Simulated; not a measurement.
# H_F (+1) in a 80-atom cell of BaLiF3 (Pm-3m)

How does the lattice of BaLiF3 (Pm-3m) respond to H_F at charge +1, and which states lie at the filling edge? The model is a cell of 80 host atoms with 1 F taken out and 1 H put in.

Method: plane-wave PAW DFT, PBEsol; relaxation and single points of a defect supercell at fixed charge in a uniform background.

### 1. Starting point

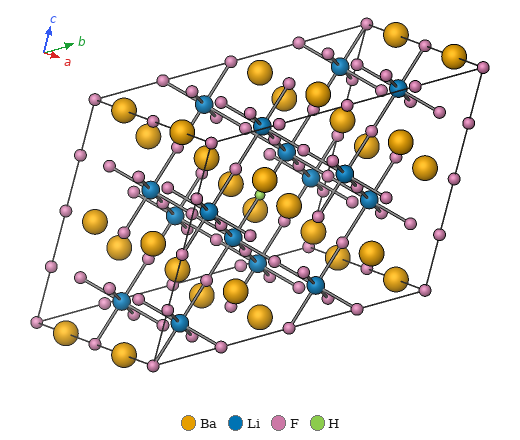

The cell as given, slightly off an axis (barium orange, lithium blue, fluorine pink, hydrogen green). Some periodic images of atoms are drawn too.

The cell holds 80 atoms: 16 Ba, 16 Li, 47 F and 1 H. Its edges and angles: a = 11.197 Å, b = 11.197 Å, c = 11.197 Å, α = 60.0°, β = 60.0°, γ = 60.0°. It derives from BaLiF3 (space group Pm-3m). Nearest the centre at fractional (0.500, 0.250, 0.750): H55 at 0.00 Å, Li14 at 1.98 Å, Li53 at 1.98 Å, F49 at 2.80 Å, F40 at 2.80 Å, Ba41 at 2.80 Å, F58 at 2.80 Å, Ba71 at 2.80 Å. The cell carries charge +1.

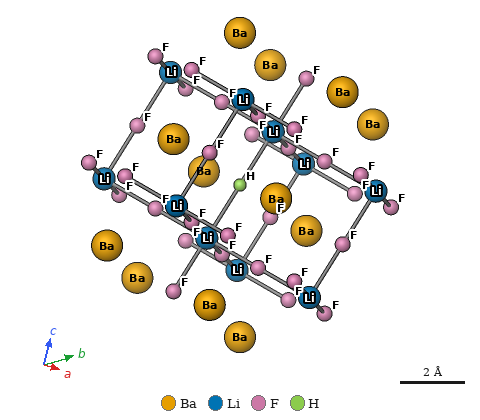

The atoms within 5 Å of the centre.

As a file:

```xyz
80
Lattice="0.0000 7.9172 7.9172 7.9172 0.0000 7.9172 7.9172 7.9172 0.0000" Properties=species:S:1:pos:R:3 pbc="T T T"
Ba    0.0000    0.0000    0.0000
Ba    3.9586    3.9586    3.9586
Li    1.9793    1.9793    1.9793
Li    5.9379    5.9379    5.9379
F     3.9586    1.9793    1.9793
F     0.0000    1.9793    1.9793
F     1.9793    1.9793    0.0000
F     1.9793    1.9793    3.9586
F     1.9793    0.0000    1.9793
F     1.9793    3.9586    1.9793
Ba    3.9586    3.9586    0.0000
Ba    7.9172    7.9172    3.9586
Li    5.9379    5.9379    1.9793
Li    9.8965    9.8965    5.9379
F     7.9172    5.9379    1.9793
F     3.9586    5.9379    1.9793
F     5.9379    5.9379    0.0000
F     5.9379    5.9379    3.9586
F     5.9379    3.9586    1.9793
F     5.9379    7.9172    1.9793
Ba    3.9586    0.0000    3.9586
Ba    7.9172    3.9586    7.9172
Li    5.9379    1.9793    5.9379
Li    9.8965    5.9379    9.8965
F     7.9172    1.9793    5.9379
F     3.9586    1.9793    5.9379
F     5.9379    1.9793    3.9586
F     5.9379    1.9793    7.9172
F     5.9379    0.0000    5.9379
F     5.9379    3.9586    5.9379
Ba    7.9172    3.9586    3.9586
Ba   11.8758    7.9172    7.9172
Li    9.8965    5.9379    5.9379
Li   13.8551    9.8965    9.8965
F    11.8758    5.9379    5.9379
F     7.9172    5.9379    5.9379
F     9.8965    5.9379    3.9586
F     9.8965    5.9379    7.9172
F     9.8965    3.9586    5.9379
F     9.8965    7.9172    5.9379
Ba    0.0000    3.9586    3.9586
Ba    3.9586    7.9172    7.9172
Li    1.9793    5.9379    5.9379
Li    5.9379    9.8965    9.8965
F     3.9586    5.9379    5.9379
F     0.0000    5.9379    5.9379
F     1.9793    5.9379    3.9586
F     1.9793    5.9379    7.9172
F     1.9793    3.9586    5.9379
F     1.9793    7.9172    5.9379
Ba    3.9586    7.9172    3.9586
Ba    7.9172   11.8758    7.9172
Li    5.9379    9.8965    5.9379
Li    9.8965   13.8551    9.8965
H     7.9172    9.8965    5.9379
F     3.9586    9.8965    5.9379
F     5.9379    9.8965    3.9586
F     5.9379    9.8965    7.9172
F     5.9379    7.9172    5.9379
F     5.9379   11.8758    5.9379
Ba    3.9586    3.9586    7.9172
Ba    7.9172    7.9172   11.8758
Li    5.9379    5.9379    9.8965
Li    9.8965    9.8965   13.8551
F     7.9172    5.9379    9.8965
F     3.9586    5.9379    9.8965
F     5.9379    5.9379    7.9172
F     5.9379    5.9379   11.8758
F     5.9379    3.9586    9.8965
F     5.9379    7.9172    9.8965
Ba    7.9172    7.9172    7.9172
Ba   11.8758   11.8758   11.8758
Li    9.8965    9.8965    9.8965
Li   13.8551   13.8551   13.8551
F    11.8758    9.8965    9.8965
F     7.9172    9.8965    9.8965
F     9.8965    9.8965    7.9172
F     9.8965    9.8965   11.8758
F     9.8965    7.9172    9.8965
F     9.8965   11.8758    9.8965
```

Known beforehand: the electronic dielectric constant, 2.69, and the static one, 15.66, from a response run on this crystal (DFPT, PBEsol) at that run's own cell.

The cell's shortest repeat is 11.2 Å.

The run is spin-polarised, with the moment locked to 1 μB.

### 2. Relaxation, PBEsol

Random displacements of about 0.05 Å break the site symmetry at the start, so that the relaxation can reach a distorted minimum if there is one. Forces are taken at one point at (¼, ¼, ¼). The cell holds 1 electron fewer than the neutral one, with a uniform background that keeps it neutral on the whole. The electron count is odd, so at least one spin is unpaired; this run locks the moment at 1 μB.

qp1_M1.relax/input.yaml reads:

```yaml
crystal:
  lattice:
    - [0.0, 3.95861044, 3.95861044]
    - [3.95861044, 0.0, 3.95861044]
    - [3.95861044, 3.95861044, 0.0]
  atoms:
    - { symbol: Ba, position: [0.0, 0.0, 0.0] }
    - { symbol: Ba, position: [0.5, 0.5, 0.5] }
    - { symbol: Li, position: [0.25, 0.25, 0.25] }
    - { symbol: Li, position: [0.75, 0.75, 0.75] }
    - { symbol: F, position: [0.0, 0.5, 0.5] }
    - { symbol: F, position: [0.5, 0.0, 0.0] }
    - { symbol: F, position: [0.0, 0.0, 0.5] }
    - { symbol: F, position: [0.5, 0.5, 0.0] }
    - { symbol: F, position: [0.0, 0.5, 0.0] }
    - { symbol: F, position: [0.5, 0.0, 0.5] }
  supercell: [2, 2, 2]
  defects: [{ substitution: { at: 54, symbol: H } }]
total_charge: 1
basis:
  ecutwfc: 420
  xc_grid: 2
hamiltonian:
  xc: pbesol
kpoints:
  mp_grid: { grid: [1, 1, 1], shift: [0.25, 0.25, 0.25] }
magnetization:
  spin_polarized: true
  initial_magnetization: 1
  spin_locking: { lock_magnetization: hard }
scf:
  occupations: { method: fixed }
  max_iter: 80
output:
  forces: true
  charged_corrections: { epsilon: 2.69, static_epsilon: 15.66 }
relax:
  f_tol: 0.02
  max_steps: 80
  random_displacement: { amplitude: 0.05, seed: 3134 }
checkpoint:
  write: "../qp1_M1.relax.run"
  compress: false
  write_wavefunctions: true
  write_every: 100000
```

Started as:

```
$ dft run input.yaml --threads 4 --pin off --max-ram 7536MiB --backend cpu --events-out ev --progress --plain --runs-dir out
```

Numbers of over 12 decimals in the logs are rounded to 6 here.

Log:

```text
[... repeated set-up lines and file paths are left out, and long positions are rounded to six places ...]
Engine: dft, aarch64-unknown-linux-gnu
Pseudopotentials: kind: paw
Pseudopotential: Ba, paw, valence charge 10, recommended cutoff 420 eV (normal), Ba.paw
Pseudopotential: Li, paw, valence charge 3, recommended cutoff 420 eV (normal), Li.paw
Pseudopotential: F, paw, valence charge 7, recommended cutoff 420 eV (normal), F.paw
Pseudopotential: H, paw, valence charge 1, recommended cutoff 420 eV (normal), H.paw
Functional definition: PBEsol
  exchange = pbesol_x
  correlation = pbesol_c
Crystal: 80 atoms, lattice volume = 992.541 Å³
Basis set: ecut = 420 eV, 19579 PW (Γ), exchange–correlation on 150×150×150 points (8 copies of the dense FFT grid, shifted against one another)
Bands: 349, of which v1, the nominal top of the filled ones, is band 269 counted from 1 (268 counted from 0)
Symmetry: 1 space group operations
k-points: 1
Non-local potential: Ba, projectors of the file, l = 0: 3, l = 1: 2, l = 2: 2, l = 3: 2
Non-local potential: Li, projectors of the file, l = 0: 3, l = 1: 2, l = 2: 1
Non-local potential: F, projectors of the file, l = 0: 2, l = 1: 2, l = 2: 1
Non-local potential: H, projectors of the file, l = 0: 2, l = 1: 1
PAW form: soft (Blöchl's): semilocal exchange-correlation on the pseudo side does not see the compensation charge
PAW frozen core: Ba, regenerated for the run's functional, and the local potential with it (the file was generated under x = pbe(κ = 0.804, μ = 0.219515), c = pbe(β = 0.066725))
PAW frozen core: F, regenerated for the run's functional, and the local potential with it (the file was generated under x = pbe(κ = 0.804, μ = 0.219515), c = pbe(β = 0.066725))
PAW one-centre angular grid: Ba, 194 points (default); XC on 64 Gauss nodes
PAW one-centre angular grid: Li, 110 points (default); XC on 64 Gauss nodes
PAW one-centre angular grid: F, 110 points (default); XC on 64 Gauss nodes
PAW one-centre angular grid: H, 110 points (default); XC on 64 Gauss nodes
Initial density: superposition of atomic densities (chi_scale 0.1, normalization cell, long waves kept (reshape's long-wave potential 0.27 eV rms))
Starting moments: Σ|m| = 1 μB on 80 of 80 sites
Initial wavefunctions: pseudopotential atomic-orbital guess
Functional: x = pbesol(κ = 0.804, μ = 0.123457), c = pbesol(β = 0.046)
SCF iter   1: F=—  HF=-134886.516265 eV  |F-HF|=—  |Δ(HF+E_count)|=         —  Δρ=7.07e-2 (↑6.84e-2 ↓7.07e-2)  dr2=1.81e2  dr2_m=1.88e-1  M=1.000 μB ∫|m|=1.060 μB  β_m=0.30  ethr=3.10e-3  ⟨swp⟩=7.0  Hψ=2502  notcnv=0  defer=156
preconditioner: auto → Resta (q_TF=auto, 2.463 Å⁻¹)  ε∞=4.2  [insulator: Δε(μ)=0.044 eV  Ē_g=14.330 eV  n_scr=258 (ndim 8)  ℏωp=25.6 eV  f_vac=0.000  ε∞_Penn≈4.2]
spin=Collinear: Resta preconditioning applied to the charge; magnetization (m = ρ↑ − ρ↓) channel mixes plain (no charge-response kernel on spin).
SCF iter   2: F=—  HF=-134846.523530 eV  |F-HF|=—  |Δ(HF+E_count)|=    4.00e1  Δρ=2.35e-2 (↑2.14e-2 ↓2.35e-2)  dr2=3.22e1  dr2_m=9.91e-2  M=1.000 μB ∫|m|=1.055 μB  β_m=0.37  ethr=3.10e-3  ⟨swp⟩=3.0  Hψ=1209  notcnv=0  defer=156
SCF iter   3: F=—  HF=-134839.174833 eV  |F-HF|=—  |Δ(HF+E_count)|=    7.35e0  Δρ=1.48e-2 (↑1.09e-2 ↓1.48e-2)  dr2=7.58e0  dr2_m=2.83e-1  M=1.000 μB ∫|m|=1.132 μB  β_m=0.52  ethr=3.10e-3  ⟨swp⟩=4.0  Hψ=1043  notcnv=0  defer=156
SCF iter   4: F=—  HF=-134837.593866 eV  |F-HF|=—  |Δ(HF+E_count)|=    1.58e0  Δρ=6.98e-3 (↑6.05e-3 ↓6.98e-3)  dr2=2.23e0  dr2_m=7.86e-2  M=1.000 μB ∫|m|=1.087 μB  β_m=0.73  ethr=1.41e-3  ⟨swp⟩=2.5  Hψ=1121  notcnv=0  defer=156
SCF iter   5: F=—  HF=-134837.109118 eV  |F-HF|=—  |Δ(HF+E_count)|=   4.85e-1  Δρ=3.33e-3 (↑3.33e-3 ↓2.99e-3)  dr2=2.27e-1  dr2_m=1.99e-3  M=1.000 μB ∫|m|=1.050 μB  β_m=0.67  ethr=4.15e-4  ⟨swp⟩=4.5  Hψ=1215  notcnv=0  defer=156
SCF iter   6: F=—  HF=-134837.076210 eV  |F-HF|=—  |Δ(HF+E_count)|=   3.29e-2  Δρ=9.03e-4 (↑8.49e-4 ↓9.03e-4)  dr2=2.43e-2  dr2_m=5.16e-4  M=1.000 μB ∫|m|=1.042 μB  β_m=0.80  ethr=4.23e-5  ⟨swp⟩=3.0  Hψ=1109  notcnv=0  defer=157
SCF iter   7: F=—  HF=-134837.082013 eV  |F-HF|=—  |Δ(HF+E_count)|=   5.80e-3  Δρ=4.65e-4 (↑3.90e-4 ↓4.65e-4)  dr2=4.55e-3  dr2_m=5.98e-5  M=1.000 μB ∫|m|=1.038 μB  β_m=0.71  ethr=4.53e-6  ⟨swp⟩=5.0  Hψ=1031  notcnv=0  defer=157
SCF iter   8: F=—  HF=-134837.082339 eV  |F-HF|=—  |Δ(HF+E_count)|=   3.26e-4  Δρ=1.24e-4 (↑9.26e-5 ↓1.24e-4)  dr2=3.84e-4  dr2_m=1.52e-5  M=1.000 μB ∫|m|=1.038 μB  β_m=0.77  ethr=8.47e-7  ⟨swp⟩=2.0  Hψ=1097  notcnv=0  defer=157
SCF iter   9: F=—  HF=-134837.082356 eV  |F-HF|=—  |Δ(HF+E_count)|=   1.76e-5  Δρ=4.20e-5 (↑3.21e-5 ↓4.20e-5)  dr2=5.56e-5  dr2_m=1.97e-6  M=1.000 μB ∫|m|=1.038 μB  β_m=0.83  ethr=7.15e-8  ⟨swp⟩=2.0  Hψ=1170  notcnv=0  defer=157
SCF iter  10: F=—  HF=-134837.082357 eV  |F-HF|=—  |Δ(HF+E_count)|=   9.76e-7  Δρ=3.69e-5 (↑3.34e-5 ↓3.69e-5)  dr2=2.99e-5  dr2_m=1.46e-7  M=1.000 μB ∫|m|=1.038 μB  β_m=0.67  ethr=1.86e-9  ⟨swp⟩=4.0  Hψ=2249  notcnv=0
SCF iter  11: F=-134837.082350 eV  HF=-134837.082350 eV  |F-HF|=7.22e-8  |Δ(HF+E_count)|=   7.38e-6  Δρ=5.57e-6 (↑5.57e-6 ↓5.41e-6)  dr2=1.18e-6  dr2_m=1.88e-8  M=1.000 μB ∫|m|=1.038 μB  ethr=1.86e-9  ⟨swp⟩=2.0  Hψ=2193  notcnv=0
SCF 1 converged in 11 iterations: F = -134837.082350 eV  dr2 = 1.18e-6
  greatest PAW one-centre occupation: 1.000 electrons in one spin orbital (limit 2), on the Li atom at site 23 (counted from 0), in its partial waves of l = 0
relax step   1: F+E_penalty+E_count = -134837.08234998 eV  Δ(F+E_penalty+E_count) = +0.000e0 eV  max|allowed force component| = 1.236e0 eV/Å  Δτ_max = 0.0000 Å  (11 SCF iters, dr2 threshold 1.00e-5 eV, accepted)
[... the SCF cycles and remarks between the steps are left out from here to the last step ...]
relax step   2: F+E_penalty+E_count = -134837.89602013 eV  Δ(F+E_penalty+E_count) = -8.137e-1 eV  max|allowed force component| = 6.086e-1 eV/Å  Δτ_max = 0.1950 Å  (6 SCF iters, dr2 threshold 9.55e-5 eV, accepted)
relax step   3: F+E_penalty+E_count = -134838.21254736 eV  Δ(F+E_penalty+E_count) = -3.165e-1 eV  max|allowed force component| = 1.522e-1 eV/Å  Δτ_max = 0.2000 Å  (7 SCF iters, dr2 threshold 2.31e-5 eV, accepted)
relax step   4: F+E_penalty+E_count = -134838.29234823 eV  Δ(F+E_penalty+E_count) = -7.980e-2 eV  max|allowed force component| = 5.855e-2 eV/Å  Δτ_max = 0.1134 Å  (8 SCF iters, dr2 threshold 1.45e-6 eV, accepted)
SCF iter   1: F=—  HF=-134838.292185 eV  |F-HF|=—  |Δ(HF+E_count)|=         —  Δρ=7.57e-4 (↑7.57e-4 ↓7.06e-4)  dr2=7.22e-3  dr2_m=1.02e-3  M=1.000 μB ∫|m|=1.033 μB  β_m=0.30  ethr=1.10e-5  ⟨swp⟩=6.0  Hψ=1413  notcnv=0  defer=157
SCF iter   2: F=—  HF=-134838.294117 eV  |F-HF|=—  |Δ(HF+E_count)|=   1.93e-3  Δρ=5.36e-4 (↑5.36e-4 ↓4.94e-4)  dr2=3.36e-3  dr2_m=5.42e-4  M=1.000 μB ∫|m|=1.033 μB  β_m=0.63  ethr=1.34e-6  ⟨swp⟩=2.5  Hψ=1046  notcnv=0  defer=157
SCF iter   3: F=—  HF=-134838.297491 eV  |F-HF|=—  |Δ(HF+E_count)|=   3.37e-3  Δρ=7.34e-5 (↑7.34e-5 ↓6.51e-5)  dr2=8.97e-5  dr2_m=7.52e-6  M=1.000 μB ∫|m|=1.032 μB  β_m=0.63  ethr=6.27e-7  ⟨swp⟩=2.5  Hψ=931  notcnv=0  defer=157
SCF iter   4: F=—  HF=-134838.298709 eV  |F-HF|=—  |Δ(HF+E_count)|=   1.22e-3  Δρ=2.73e-5 (↑2.51e-5 ↓2.73e-5)  dr2=1.83e-5  dr2_m=1.19e-6  M=1.000 μB ∫|m|=1.032 μB  β_m=0.70  ethr=1.67e-8  ⟨swp⟩=2.0  Hψ=1021  notcnv=0  defer=150
SCF iter   5: F=—  HF=-134838.298712 eV  |F-HF|=—  |Δ(HF+E_count)|=   3.30e-6  Δρ=7.69e-6 (↑7.29e-6 ↓7.69e-6)  dr2=2.02e-6  dr2_m=8.53e-8  M=1.000 μB ∫|m|=1.032 μB  β_m=0.81  ethr=3.41e-9  ⟨swp⟩=2.0  Hψ=876  notcnv=0  defer=150
SCF iter   6: F=—  HF=-134838.298712 eV  |F-HF|=—  |Δ(HF+E_count)|=   3.18e-7  Δρ=3.48e-6 (↑2.95e-6 ↓3.48e-6)  dr2=2.99e-7  dr2_m=8.91e-9  M=1.000 μB ∫|m|=1.032 μB  β_m=0.77  ethr=3.76e-10  ⟨swp⟩=2.0  Hψ=1052  notcnv=0  defer=150
iter 7 did not close the SCF: its close was put off for a magnetic moment that had not settled (scf_convergence_deferred on its scf_iter line)
SCF iter   7: F=-134838.298712 eV  HF=-134838.298712 eV  |F-HF|=7.80e-9  |Δ(HF+E_count)|=   5.06e-9  Δρ=1.42e-6 (↑1.42e-6 ↓1.32e-6)  dr2=4.55e-8  dr2_m=2.89e-9  M=1.000 μB ∫|m|=1.032 μB  β_m=0.76  ethr=1.86e-11  ⟨swp⟩=4.0  Hψ=2063  notcnv=0
SCF iter   8: F=-134838.298712 eV  HF=-134838.298712 eV  |F-HF|=1.08e-9  |Δ(HF+E_count)|=   1.46e-8  Δρ=3.60e-7 (↑3.60e-7 ↓3.09e-7)  dr2=3.95e-9  dr2_m=3.41e-10  M=1.000 μB ∫|m|=1.032 μB  ethr=8.47e-12  ⟨swp⟩=1.0  Hψ=1728  notcnv=0
SCF 5 converged in 8 iterations: F = -134838.298712 eV  dr2 = 3.95e-9
relax step   5: F+E_penalty+E_count = -134838.29871242 eV  Δ(F+E_penalty+E_count) = -6.364e-3 eV  max|allowed force component| = 9.747e-3 eV/Å  Δτ_max = 0.0250 Å  (8 SCF iters, accepted)
NSCF: frozen V_eff on 1 k-points
the band table was solved once a step of the walk had ended and its energy, with any forces and stress, was formed, with the checks that follow a solve (3160 applications of the Hamiltonian). They found nothing against the state; [...]
SCF converged after 8 iterations
Stability checked in part: among states of this total moment the steps that led to this state did not find it unstable. No probe was made; neither looks for a lower state of another moment (fixed_total_moment; see scf.lower_state_search)
Magnetization: 1.0000 μB (269.0000 up, 268.0000 down)
Absolute magnetization: 1.0322 μB (∫|ρ↑−ρ↓|, with the PAW one-centre terms)
Spin contamination: 0.0017 ħ² per cell (⟨S²⟩ above its minimum at these occupations)
Per-site moments (μB) at R_I (Å): [(-2.443019836830412e-6, 1.140707), (6.930373271566068e-5, 1.143151), (0.000116937, 0.810353), [... 77 left out ...]
Free energy (F): -134838.298712 eV
Harris-Foulkes:  -134838.298712 eV  (|F-HF|=1.08e-9)
Internal energy: -134838.298712 eV  (E = F + TS)
E sigma→0 (E₀):  -134838.298712 eV
Fermi energy:    5.004423 (↑ 5.002224, ↓ 5.004423) eV
--- Per-component energies (eV) ---
  E_band       = -2277.744705
  E_kinetic    = 12808.803464
  E_local      = -30064.169868  (includes V_loc(G=0)·N_el)
  E_nonlocal   = 3869.701765
  E_hartree    = 11104.044644
  E_xc         = -6590.847755
  E_vxc        = -7229.800741  (∫ρ·V_xc dr)
  E_paw        = -91661.151757  (= ΣΔE_a)
  E_vpaw       = -3870.462658  (= ΣTr[D̂ρ^β])
  E_aug_tail   = 0.095560  (compensation charges beyond the density's cutoff)
  E_ewald      = -34309.192500
  E_core_change = 4.417734  (= ΣΔE_core)
  E_smearing   = -0.000000  (= −TS)
  E_closure    = -0.000000  (closes the sum)
  E_deformation_potential = 18.254580  (in the stress; not in F)
  Σ components = -134838.298712   (vs F -134838.298712, Δ=0.00e0)
--- Forces (eV/Å), atoms counted from 1 ---
  atom   1  Ba     0.00022915     0.00255691     0.00129122
  atom   2  Ba     0.00065552     0.00125241     0.00038367
  [... 5 atoms left out ...]
  atom   8  F      0.00307167    -0.00197064     0.00130708
  [... 5 atoms left out ...]
  atom  14  Li    -0.00297622    -0.00036279    -0.00107373
  [... 26 atoms left out ...]
  atom  41  Ba     0.00002516     0.00055979    -0.00653369
  [... 7 atoms left out ...]
  atom  49  F     -0.00199473     0.00184878     0.00246851
  [... 2 atoms left out ...]
  atom  52  Ba    -0.00249131     0.00355581     0.00042114
  atom  53  Li     0.00657137    -0.00018149    -0.00105732
  [... 1 atom left out ...]
  atom  55  H      0.00109105     0.00228174     0.00248828
  [... 2 atoms left out ...]
  atom  58  F      0.00026648     0.00283446     0.00388933
  [... 1 atom left out ...]
  atom  60  F      0.00112374    -0.00158752     0.00042395
  [... 16 atoms left out ...]
  atom  77  F     -0.00256678     0.00178698     0.00186130
  [... 3 atoms left out ...]
  max |Σ_I F_I| component: 1.39e-5 eV/Å
--- Charged-cell corrections in eV (Makov–Payne, q = +1.000 e, ε = 15.660) ---
  F (periodic)     = -134838.298712  (uncorrected; the corrections below are reported, never added to it)
  E_corr1          = +0.133123  (monopole, q²α_M/2εL)
  F Makov-Payne    = -134838.165589  (F + E_corr1; no measured alignment; for a localised charge, not one spread in a band: unchecked)
  no potential alignment in this run, which stands beside a crystal: run the host's input off dft write-host-input, and read the two finished runs by dft place-levels (neither reads a slab, a wire or a sheet, whose cell leaves a vacuum)
--- Band table (eV) ---
  k-point 0 ↑: bands = ["-35.1846", "-35.1841", "-35.0249", "-35.0235", [... 341 left out ...] "16.0870", "16.3219", "16.4031", "16.4171"]
  k-point 0 ↓: bands = ["-35.1839", "-35.1834", "-35.0249", "-35.0235", [... 341 left out ...] "16.1152", "16.3521", "16.4094", "16.4177"]
--- Relaxed structure (5 steps of the walk, 5 accepted, 0 SCFs on fresh bases) ---
  F+E_penalty+E_count = -134838.29871242 eV   max|allowed force component| = 9.747e-3 eV/Å
  atoms:
    - { symbol: Ba, position: [-0.000521, -0.003404, 0.003548] }
    - { symbol: Ba, position: [0.248670, 0.249286, 0.252618] }
    [... 5 atoms left out ...]
    - { symbol: F, position: [0.261518, 0.245166, -0.011741] }
    [... 5 atoms left out ...]
    - { symbol: Li, position: [0.364067, 0.384961, 0.885870] }
    [... 26 atoms left out ...]
    - { symbol: Ba, position: [0.499606, -0.010964, 0.011105] }
    [... 7 atoms left out ...]
    - { symbol: F, position: [0.503482, 0.245337, -0.010962] }
    [... 2 atoms left out ...]
    - { symbol: Ba, position: [0.759909, 0.249749, 0.750649] }
    - { symbol: Li, position: [0.634904, 0.114209, 0.615125] }
    [... 1 atom left out ...]
    - { symbol: H, position: [0.498821, 0.249412, 0.750486] }
    [... 2 atoms left out ...]
    - { symbol: F, position: [0.737656, 0.253845, 0.512213] }
    [... 1 atom left out ...]
    - { symbol: F, position: [0.738140, 0.011402, 0.754486] }
    [... 16 atoms left out ...]
    - { symbol: F, position: [0.503658, 0.487894, 0.746518] }
    [... 3 atoms left out ...]
```

It took 3.6 min on 4 threads of Arm Neoverse V1, shared host; peak memory 3.6 GiB; 14 min of CPU time.

[end of part 1 of 2]

[Logs are printed without paths, hosts, clocks, repeated set-up lines and the standing remarks that a program may print on its own settings, such as how far it seeks lower states.]

[Hosts, paths, dates, database ids (printed as entryN), source tags and the programs' standing remarks are cut or masked in the printed files.]

[A defect's name tells the site on which it was built; relaxed atoms can leave that site.]

[For some hosts the program warned that the k-mesh of the response run may be too coarse for force constants and the static dielectric constant; such warnings are not shown here.]
